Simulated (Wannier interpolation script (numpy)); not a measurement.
# Spin Hall conductivity of SrHg by two programs

SrHg in the cubic space group Pm3̄m; a = 3.955 Å. The same cell went through two programs with PBE and spin–orbit coupling: the unnamed code with PAW potentials and a cutoff of 420 eV, Quantum ESPRESSO with norm-conserving potentials and 789 eV. Both sets of Wannier functions (4 × 4 × 4 k-points) were summed by one script, so the plot compares the states and their Wannier functions, not the sum. In σ^z_xy the upper letter is the direction of the spin, the lower ones those of current and field. The unit, (ħ/e) S/cm, gives half the numbers of ħ/2e.

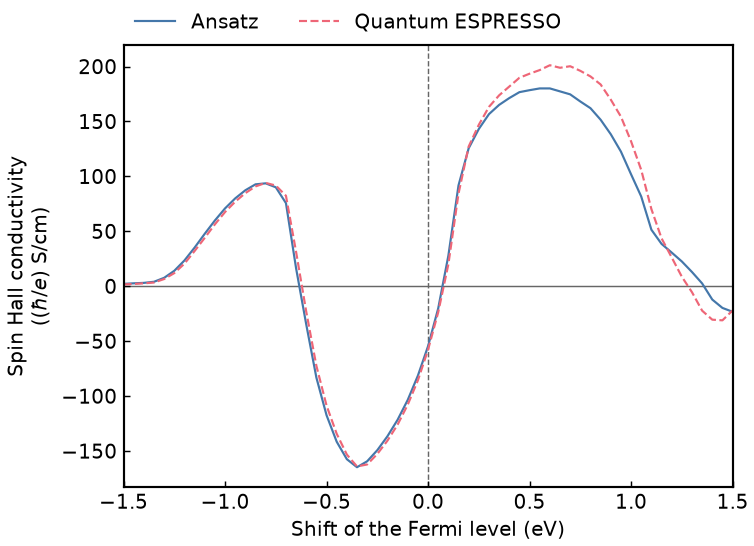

At the Fermi level the spin Hall conductivity σ^z_xy is −54 with the unnamed code and −58 (ħ/e) S/cm with Quantum ESPRESSO. Over the range shown the curves lie at most 32 (ħ/e) S/cm apart, at +0.85 eV, or 16 % of the largest value. What impurities add to the effect isn't part of this sum.

Unless a measurement is named, the values are calculated.

Measured cost of this study's runs, whether or not they are used above (PBE, spin-orbit, SrHg, 2 atoms), on shared hosts:

| program | run | k-mesh | cutoff | hardware | wall time |
| --- | --- | --- | --- | --- | --- |
| Wannier interpolation script | sums over meshes up to 80×80×80 | 4×4×4 | 420 eV | 2 threads of Arm Neoverse V2 | 59 s |
| Quantum ESPRESSO's pw.x | SCF | 5×5×5 | 789.1 eV | 2 MPI ranks of Arm Neoverse V2 | 23 s |
| Quantum ESPRESSO's pw.x | states at fixed density | 4×4×4 | 789.1 eV | 2 MPI ranks of Arm Neoverse V2 | 4.2 min |
| Wannier interpolation script | sums over meshes up to 80×80×80 | 4×4×4 | 789.1 eV | 2 threads of Arm Neoverse V2 | 51 s |

Each time is that of one step. Some steps read the files of earlier runs, which need not all be listed here.
